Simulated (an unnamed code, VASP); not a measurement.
## Cross-check of Li2O between VASP and the unnamed code

One calculation is typed for both programs; each brings its own data sets and cutoff. How far apart do they land? The cell comes out of the VASP series on this material, whose earlier steps may have relaxed, scaled or displaced it; both programs get it as it stands.

Main program and level: unnamed code; plane waves, with VASP 6.6.1 beside it; relaxation of cell and atoms at r2SCAN.

## Step 1: Starting point

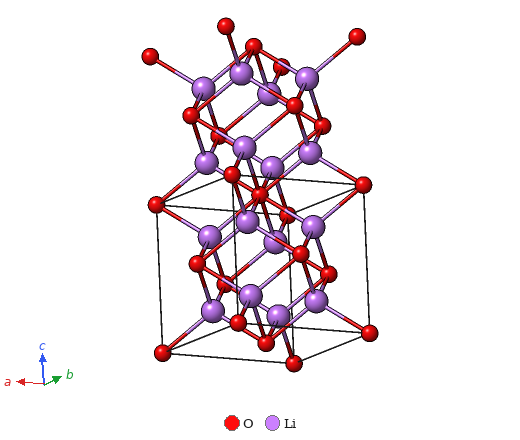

Start, viewed from a free direction; oxygen red, lithium purple. 1×1×2 cells are drawn. This picture shows the conventional cell, with its axes. Some periodic images of atoms are drawn too.

## Step 2: unnamed code: relaxation of cell and atoms, r2SCAN

The unnamed code runs on its default PAW (the set named soft_2) files.

The relaxed volume is the usual yardstick between codes: its relative difference is about their pressure difference at one cell divided by the bulk modulus.

Contents of input.yaml:

```yaml
crystal:
  lattice:
    - [0.0, 2.2849785768, 2.2849785768]
    - [2.2849785768, 0.0, 2.2849785768]
    - [2.2849785768, 2.2849785768, 0.0]
  atoms:
    - { symbol: O, position: [0.0, 0.0, 0.0] }
    - { symbol: Li, position: [0.75, 0.75, 0.75] }
    - { symbol: Li, position: [0.25, 0.25, 0.25] }
hamiltonian:
  xc: r2scan
  pseudopotentials: { kind: paw }
kpoints:
  mp_grid: { grid: [8, 8, 8] }
scf:
  occupations: { method: gaussian, width: 0.03 }
relax:
  f_tol: 0.01
  max_steps: 60
  cell: { stress_tol: 0.05 }
output:
  forces: true
  stress: true
```

Command:

```console
$ dft run input.yaml --threads 4 --pin off --max-ram 9216MiB --backend cpu --events-out ev --progress --plain --runs-dir out
```

Numbers of over 12 decimals in the logs are rounded to 6 here.

Log:

```text
Engine: dft, aarch64-unknown-linux-gnu
Pseudopotentials: kind: paw
Pseudopotential: O, paw, valence charge 6, recommended cutoff 500 eV (meta_gga), O.paw
Pseudopotential: Li, paw, valence charge 3, recommended cutoff 500 eV (meta_gga), Li.paw
Functional definition: r2SCAN
  parameter k0 = 0.174
  parameter k1 = 0.065
  parameter a1 = 4.9479
  exchange = r2scan_x(k0 = k0, k1 = k1, a1 = a1)
  correlation = r2scan_c
Crystal: 3 atoms, lattice volume = 23.860 Å³
Basis set: ecut = 500 eV, 609 PW (Γ), exchange–correlation on 96×96×96 points (64 copies of the dense FFT grid, shifted against one another)
Bands: 10, of which v1, the nominal top of the filled ones, is band 6 counted from 1 (5 counted from 0)
Symmetry: 48 space group operations
Space group: Fm-3m (ITA 225), of the structure as read, at distance tolerance 2.9e-5 Å
k-points: 29 of 512
Non-local potential: O, projectors of the file, l = 0: 2, l = 1: 2, l = 2: 1
Non-local potential: Li, projectors of the file, l = 0: 3, l = 1: 2, l = 2: 1
PAW form: soft (Blöchl's): semilocal exchange-correlation on the pseudo side does not see the compensation charge
PAW frozen core: O, regenerated for the run's functional (the file was generated under x = pbe(κ = 0.804, μ = 0.219515), c = pbe(β = 0.066725))
PAW one-centre angular grid: O, 302 points (default); XC on 160 Gauss nodes
PAW one-centre angular grid: Li, 302 points (default); XC on 327 of its mesh's 2665 points in the sphere
Initial density: superposition of atomic densities (neutral atoms: chi_scale 0, normalization atom), corrected by the library's trained network
Initial wavefunctions: pseudopotential atomic-orbital guess
Functional: x = r2scan, c = r2scan; τ floored in thin density (d = 2e-4 eV/Å³)
SCF iter   1: F=—  HF=-982.102694 eV  |F-HF|=—  |Δ(HF+E_count)|=         —  Δρ=6.79e-3  dr2=1.21e-2  dr2_τ=6.32e-2  ethr=1.77e-3  ⟨swp⟩=5.7  Hψ=1689  notcnv=0
preconditioner: auto → none  [insulator: Δε(μ)=5.883 eV  Ē_g=17.597 eV  σ=0.030 eV  W_gap=1.00  n_scr=8 (ndim 8)  ℏωp=21.5 eV  f_vac=0.000  D(μ)=0.00/eV (n_scr^D=0)  ε∞_Penn≈2.5]
SCF iter   2: F=—  HF=-982.197154 eV  |F-HF|=—  |Δ(HF+E_count)|=   9.45e-2  Δρ=5.18e-3  dr2=2.17e-3  dr2_τ=6.75e-4  ethr=1.01e-4  ⟨swp⟩=3.0  Hψ=921  notcnv=0
SCF iter   3: F=—  HF=-982.196949 eV  |F-HF|=—  |Δ(HF+E_count)|=   2.04e-4  Δρ=1.73e-3  dr2=5.21e-4  dr2_τ=4.29e-5  ethr=1.81e-5  ⟨swp⟩=2.1  Hψ=476  notcnv=0
SCF iter   4: F=—  HF=-982.196893 eV  |F-HF|=—  |Δ(HF+E_count)|=   5.61e-5  Δρ=6.39e-4  dr2=4.90e-5  dr2_τ=4.71e-6  ethr=4.34e-6  ⟨swp⟩=1.0  Hψ=290  notcnv=0
SCF iter   5: F=—  HF=-982.196888 eV  |F-HF|=—  |Δ(HF+E_count)|=   5.32e-6  Δρ=1.45e-4  dr2=1.36e-6  dr2_τ=3.30e-7  ethr=4.08e-7  ⟨swp⟩=1.0  Hψ=292  notcnv=0
SCF iter   6: F=-982.196888 eV  HF=-982.196888 eV  |F-HF|=3.32e-8  |Δ(HF+E_count)|=   1.80e-7  Δρ=2.70e-5  dr2=5.36e-8  dr2_τ=9.02e-9  ethr=8.33e-10  ⟨swp⟩=2.0  Hψ=1043  notcnv=0
SCF 1 converged in 6 iterations: F = -982.196888 eV  dr2 = 5.36e-8
  greatest PAW one-centre occupation: 0.999 electrons in one spin orbital (limit 2), on the Li atom at site 2 (counted from 0), in its partial waves of l = 0
relax step   1: F+E_penalty+E_count = -982.19688791 eV  Δ(F+E_penalty+E_count) = +0.000e0 eV  max|allowed force component| = 9.252e-18 eV/Å  Δτ_max = 0.0000 Å  P = +0.167 GPa  Ω = 23.860 Å³  (6 SCF iters, dr2 threshold 1.00e-7 eV, accepted)
[...]
relax step   2: F+E_penalty+E_count = -982.19689671 eV  Δ(F+E_penalty+E_count) = -8.808e-6 eV  max|allowed force component| = 9.560e-17 eV/Å  Δτ_max = 0.0000 Å  P = +0.114 GPa  Ω = 23.875 Å³  energy of the carried Pulay correction = -3.666e-6 eV  (3 SCF iters, dr2 threshold 6.96e-8 eV, accepted)
[...]
relax step   3: F+E_penalty+E_count = -982.19689991 eV  Δ(F+E_penalty+E_count) = -3.195e-6 eV  max|allowed force component| = 1.264e-16 eV/Å  Δτ_max = 0.0000 Å  P = +0.002 GPa  Ω = 23.905 Å³  energy of the carried Pulay correction = -1.149e-5 eV  (4 SCF iters, dr2 threshold 3.22e-8 eV, accepted)
[...]
relax step   4: F+E_penalty+E_count = -982.19690330 eV  Δ(F+E_penalty+E_count) = -3.390e-6 eV  max|allowed force component| = 4.318e-17 eV/Å  Δτ_max = 0.0000 Å  P = +0.002 GPa  Ω = 23.905 Å³  stress off target by 2.39e-3 GPa  SCF on the basis re-selected at this cell (its energy is not comparable with the rows above)  (4 SCF iters)
basis re-selected at this cell: Δ(F+E_penalty+E_count) = -3.390e-6 eV, ΔP = +0.000 GPa vs the last step (what re-selecting the basis moved, of the pressure what is left beyond the Pulay correction that the steps carried, after the strain that the cell walked since its last selection, with what the two solves' SCF thresholds leave and, on support functions, any second-order correction that the steps lacked; it is no m [...]
SCF converged after 4 iterations
Free energy (F): -982.196903 eV
Harris-Foulkes:  -982.196903 eV  (|F-HF|=2.30e-11)
Internal energy: -982.196903 eV  (E = F + TS)
E sigma→0 (E₀):  -982.196903 eV
Fermi energy:    5.617852 eV
--- Per-component energies (eV) ---
  E_band       = -182.789044
  E_kinetic    = 224.593205
  E_local      = -562.317499  (includes V_loc(G=0)·N_el)
  E_nonlocal   = -18.737489
  E_hartree    = 186.535911
  E_xc         = -96.850840
  E_vxc        = -139.486866  (∫ρ·V_xc dr)
  E_paw        = -203.780980  (= ΣΔE_a)
  E_vpaw       = -68.955425  (= ΣTr[D̂ρ^β])
  E_aug_tail   = 0.000911  (compensation charges beyond the density's cutoff)
  E_vtau       = 9.042285  (kinetic-family band-sum trace: ∫τ·v_τ [+ j·A + Jᵃ·Aᵃ] dr)
  E_ewald      = -511.608181
  E_core_change = -0.031941  (= ΣΔE_core)
  E_smearing   = -0.000000  (= −TS)
  E_closure    = 0.000000  (closes the sum)
  Σ components = -982.196903   (vs F -982.196903, Δ=0.00e0)
--- Forces (eV/Å), atoms counted from 1 ---
  atom   1  O     -0.00000000     0.00000000     0.00000000
  atom   2  Li    -0.00000000     0.00000000     0.00000000
  atom   3  Li    -0.00000000    -0.00000000     0.00000000
  max |Σ_I F_I| component: 9.25e-17 eV/Å
--- Stress (GPa, compression-positive) ---
        0.002390      -0.000000      -0.000000
       -0.000000       0.002390      -0.000000
       -0.000000       0.000000       0.002390
  P = ⅓ Tr σ = 0.0024 GPa (0.024 kbar)
--- Relaxed structure (3 steps of the walk, 3 accepted, 1 SCFs on fresh bases) ---
  F+E_penalty+E_count = -982.19690330 eV   max|allowed force component| = 4.318e-17 eV/Å   (the final SCF, on the basis selected at the relaxed cell)
  cell:  # Å, volume = 23.9051 Å³
    - [0, 2.286408, 2.286408]
    - [2.286408, 0, 2.286408]
    - [2.286408, 2.286408, 0]
  atoms:
    - { symbol: O, position: [0, 0, 0] }
    - { symbol: Li, position: [0.750000, 0.750000, 0.750000] }
    - { symbol: Li, position: [0.25, 0.25, 0.25] }
```

It took 1.7 s on 4 threads of Arm Neoverse V1, shared host; peak memory 0.36 GiB; 5 s of CPU time.

## Step 3: VASP: relaxation of cell and atoms, r2SCAN

The same cell, functional, mesh and smearing now go to VASP, with its own data sets and cutoff.

Lines of VASP's logs that name or quote its potential files are left out.

Contents of INCAR:

```
SYSTEM = Li2O
PREC = Accurate
ENCUT = 700
EDIFF = 1E-07
NELM = 100
ISMEAR = 0
SIGMA = 0.03
LREAL = .FALSE.
ALGO = Normal
METAGGA = R2SCAN
LASPH = .TRUE.
NBANDS = 12
LORBIT = 11
LWAVE = .FALSE.
LCHARG = .FALSE.
KPAR = 4
IBRION = 2
NSW = 50
ISIF = 3
EDIFFG = -0.002
```

Contents of POSCAR:

```
Li2O
1.0
    0.0000000000      2.2849785768      2.2849785768
    2.2849785768      0.0000000000      2.2849785768
    2.2849785768      2.2849785768      0.0000000000
O Li
1 2
Direct
    0.0000000000      0.0000000000      0.0000000000
    0.7500000000      0.7500000000      0.7500000000
    0.2500000000      0.2500000000      0.2500000000
```

Contents of KPOINTS:

```
Automatic mesh
0
Gamma
8 8 8
0 0 0
```

The projector-augmented-wave data sets are O and Li_sv (PBE family, release 64).

Command:

```console
$ mpirun -np 4 vasp_std
```

Log:

```text
[banner, memory and clock lines left out]
running    4 mpi-ranks, on    1 nodes
 distrk:  each k-point on    1 cores,    4 groups
 distr:  one band on    1 cores,    1 groups

 POSCAR found type information on POSCAR O Li
 POSCAR found :  2 types and       3 ions
|                                                                             |
|               ----> ADVICE to this user running VASP <----                  |
|                                                                             |
|     You enforced a specific xc type in the INCAR file but a different       |
|     [... a line on the potential file left out ...]
|     I HOPE YOU KNOW WHAT YOU ARE DOING!                                     |
|                                                                             |

 LDA part: xc-table for (None), standard interpolation
 POSCAR, INCAR and KPOINTS ok, starting setup
 FFT: planning ... GRIDC
 FFT: planning ... GRID_SOFT
 FFT: planning ... GRID
 WAVECAR not read
 entering main loop
       N       E                     dE             d eps       ncg     rms          rms(c)
DAV:   1     0.500740062266E+02    0.50074E+02   -0.71914E+03   696   0.137E+03
DAV:   2    -0.149028790282E+02   -0.64977E+02   -0.61366E+02   812   0.272E+02
DAV:   3    -0.214085224441E+02   -0.65056E+01   -0.64449E+01  1320   0.644E+01
DAV:   4    -0.214587656810E+02   -0.50243E-01   -0.50232E-01   840   0.778E+00
DAV:   5    -0.214591949646E+02   -0.42928E-03   -0.42928E-03  1008   0.542E-01    0.675E+00
DAV:   6    -0.167230853372E+02    0.47361E+01   -0.47695E+00   760   0.137E+01    0.206E+00
DAV:   7    -0.168111671126E+02   -0.88082E-01   -0.22290E-01   736   0.381E+00    0.158E+00
DAV:   8    -0.168515539137E+02   -0.40387E-01   -0.18329E-01   752   0.381E+00    0.807E-01
DAV:   9    -0.168499729519E+02    0.15810E-02   -0.17672E-01   764   0.278E+00    0.705E-01
DAV:  10    -0.168408436955E+02    0.91293E-02   -0.23604E-02   772   0.983E-01    0.225E-01
DAV:  11    -0.168400326533E+02    0.81104E-03   -0.31384E-03   792   0.471E-01    0.246E-02
DAV:  12    -0.168400534723E+02   -0.20819E-04   -0.69873E-05   964   0.704E-02    0.129E-02
DAV:  13    -0.168401264255E+02   -0.72953E-04   -0.21281E-05   860   0.366E-02    0.577E-03
DAV:  14    -0.168401334864E+02   -0.70609E-05   -0.28591E-06   832   0.111E-02    0.591E-04
DAV:  15    -0.168401301901E+02    0.32963E-05   -0.88745E-08   644   0.284E-03    0.482E-04
DAV:  16    -0.168401257761E+02    0.44140E-05   -0.93164E-09   388   0.868E-04    0.112E-04
DAV:  17    -0.168401257003E+02    0.75815E-07   -0.42442E-09   384   0.503E-04
   1 F= -.16840126E+02 E0= -.16840126E+02  d E =-.168401E+02
 curvature:   0.00 expect dE= 0.000E+00 dE for cont linesearch  0.000E+00
 trial: gam= 0.00000 g(F)=  0.458E-47 g(S)=  0.555E-05 ort = 0.000E+00 (trialstep = 0.100E+01)
 search vector abs. value=  0.555E-05
 bond charge predicted
       N       E                     dE             d eps       ncg     rms          rms(c)
DAV:   1    -0.168401475456E+02   -0.21769E-04   -0.30375E-04   712   0.150E-01    0.317E-02
DAV:   2    -0.168401146491E+02    0.32896E-04   -0.86173E-05   828   0.651E-02    0.977E-03
DAV:   3    -0.168401156911E+02   -0.10420E-05   -0.21502E-06   816   0.153E-02    0.588E-03
DAV:   4    -0.168401164191E+02   -0.72797E-06   -0.32598E-07   976   0.587E-03    0.649E-04
DAV:   5    -0.168401155310E+02    0.88811E-06   -0.64986E-08   392   0.265E-03    0.118E-04
DAV:   6    -0.168401147532E+02    0.77774E-06   -0.43079E-09   372   0.788E-04    0.693E-05
DAV:   7    -0.168401147318E+02    0.21384E-07   -0.91944E-10   372   0.320E-04
   2 F= -.16840115E+02 E0= -.16840115E+02  d E =0.109685E-04
 trial-energy change:    0.000011  1 .order   -0.000004   -0.000006   -0.000002
 step:   1.4197(harm=  1.4197)  dis= 0.00000  next Energy=   -16.840130 (dE=-0.394E-05)
 reached required accuracy - stopping structural energy minimisation
```

Parts of OUTCAR (step 3):

```text
ion  position               nearest neighbor table
   1  0.000  0.000  0.000-   2 1.98   2 1.98   2 1.98   3 1.98   3 1.98   3 1.98   3 1.98   2 1.98

  LATTYP: Found a face centered cubic cell.
 ALAT       =     4.5699571536

 Subroutine GETGRP returns: Found 48 space group operations
 (whereof 48 operations were pure point group operations)

The static configuration has the point symmetry O_h .

 Found     29 irreducible k-points:

   k-points           NKPTS =     29   k-points in BZ     NKDIM =     29   number of bands    NBANDS=     12

   dimension x,y,z NGX =    28 NGY =   28 NGZ =   28
   dimension x,y,z NGXF=    56 NGYF=   56 NGZF=   56

   ENCUT  =  700.0 eV  51.45 Ry    7.17 a.u.   6.97  6.97  6.97*2*pi/ulx,y,z

   NELECT =      12.0000    total number of electrons

 k-points in reciprocal lattice and weights: Automatic mesh
   0.00000000  0.00000000  0.00000000       0.002
   0.12500000  0.00000000  0.00000000       0.016
   0.25000000  0.00000000  0.00000000       0.016
   0.37500000  0.00000000  0.00000000       0.016
   0.50000000  0.00000000  0.00000000       0.008
   0.12500000  0.12500000  0.00000000       0.012
   0.25000000  0.12500000  0.00000000       0.047
   0.37500000  0.12500000  0.00000000       0.047
   0.50000000  0.12500000  0.00000000       0.047
[...]
-0.37500000  0.50000000  0.12500000       0.023
  -0.25000000  0.50000000  0.25000000       0.012

 average (electrostatic) potential at core
       1 -74.5158       2 -64.7114       3 -64.7114

 E-fermi :   1.3443

 k-point     1 :       0.0000    0.0000    0.0000
  band No.  band energies     occupation
    ...
      2     -42.7850      2.00000
      3     -15.3093      2.00000
      4       1.1125      2.00000
      5       1.1125      2.00000
      6       1.1125      2.00000
      7       7.4864      0.00000
      8      14.4131      0.00000
      9      14.4133      0.00000
     10      14.4133      0.00000
     11      21.6813      0.00000
    ...

 k-point     2 :       0.1250    0.0000    0.0000
  band No.  band energies     occupation
    ...
      2     -42.7964      2.00000
      3     -15.2821      2.00000
      4       0.6096      2.00000
      5       1.0384      2.00000
      6       1.0384      2.00000
      7       7.8888      0.00000
      8      14.4482      0.00000
      9      14.6379      0.00000
     10      14.6380      0.00000
     11      20.1560      0.00000
    ...

 k-point     3 :       0.2500    0.0000    0.0000
  band No.  band energies     occupation
    ...
      2     -42.8295      2.00000
      3     -15.2132      2.00000
      4      -0.4386      2.00000
      5       0.8695      2.00000
      6       0.8695      2.00000
      7       8.8894      0.00000
      8      14.2389      0.00000
      9      14.8529      0.00000
     10      14.8530      0.00000
     11      19.3597      0.00000
    ...

  Total       -0.0031694     -0.0031694     -0.0031694      0.0000000      0.0000000     -0.0000000
  in kB       -0.2129267     -0.2129267     -0.2129267      0.0000000      0.0000000     -0.0000000
  external PRESSURE =      -0.2129267 kB  Pullay stress =       0.0000000 kB

  energy-cutoff  :      700.00
  volume of cell :       23.85
      direct lattice vectors                 reciprocal lattice vectors
    -0.000000000  2.284584634  2.284584634    -0.218858165  0.218858165  0.218858165
     2.284584634  0.000000000  2.284584634     0.218858165 -0.218858165  0.218858165
     2.284584634  2.284584634 -0.000000000     0.218858165  0.218858165 -0.218858165

 POSITION                                       TOTAL-FORCE (eV/Angst)
 -----------------------------------------------------------------------------------
      2.28458      0.00000      2.28458        -0.000000     -0.000000     -0.000000
      3.42688      3.42688      3.42688         0.000000      0.000000     -0.000000
      1.14229      1.14229      1.14229         0.000000     -0.000000      0.000000
 -----------------------------------------------------------------------------------
    total drift:                                0.000000      0.000000      0.000000

  FREE ENERGIE OF THE ION-ELECTRON SYSTEM (eV)
  ---------------------------------------------------
  free  energy   TOTEN  =       -16.8401147318 eV

  energy  without entropy=      -16.8401147318  energy(sigma->0) =      -16.84011473

 reached required accuracy - stopping structural energy minimisation

 total charge
# of ion       s       p       d       tot
------------------------------------------
    1        1.534   3.543   0.000   5.077
    2        2.034   0.034   0.000   2.068
    3        2.034   0.034   0.000   2.068
--------------------------------------------------
tot          5.601   3.612   0.000   9.213

[... 3 further parts left out ...]
```

## Step 4: Differences

Known differences besides the PAW data sets themselves: VASP keeps PBE cores, the unnamed code makes them for the functional; both relaxations stop at a tolerance, which leaves soft axes loose, and VASP keeps its plane-wave basis; the cutoff is 500 eV in the unnamed code and 700 eV in VASP; the unnamed code adds a Pulay correction to the stress that steers its cell, VASP none. Total energies have different zeros and are not compared.

Both answers:

| quantity | unnamed code | VASP | difference |
| --- | --- | --- | --- |
| volume (Å³) | 23.91 | 23.85 | +0.24 % |
| edge a after relaxation, in the typed setting (Å) | 3.233 | 3.231 | +0.08 % |

The walks stopped with 0.00 GPa left in the unnamed code and -0.02 GPa in VASP; each walk ends within a tolerance, so the volume difference is uncertain by about these residues over the bulk modulus, most in soft cells.

## Step 5: Outcome

```yaml
difference_in_volume_relaxation_of_cell_and_atoms_r2scan: 0.24 %
```

In words: The difference in volume is 0.24 % (relaxation of cell and atoms, r2SCAN), within the 1.2 % picked in this series as the mark of a large difference, as far as the stopping tolerances let one tell. Differences of this kind measure data sets and numerical settings, not the functional's error against experiment.

[Lines on the potential files, build, host, timing and source positions are cut from VASP's logs without a mark.]

[Logs are printed without paths, hosts, clocks, repeated set-up lines and the standing remarks that a program may print on its own settings, such as how far it seeks lower states.]

[Hosts, paths, dates, database ids (printed as entryN), source tags and the programs' standing remarks are cut or masked in the printed files.]
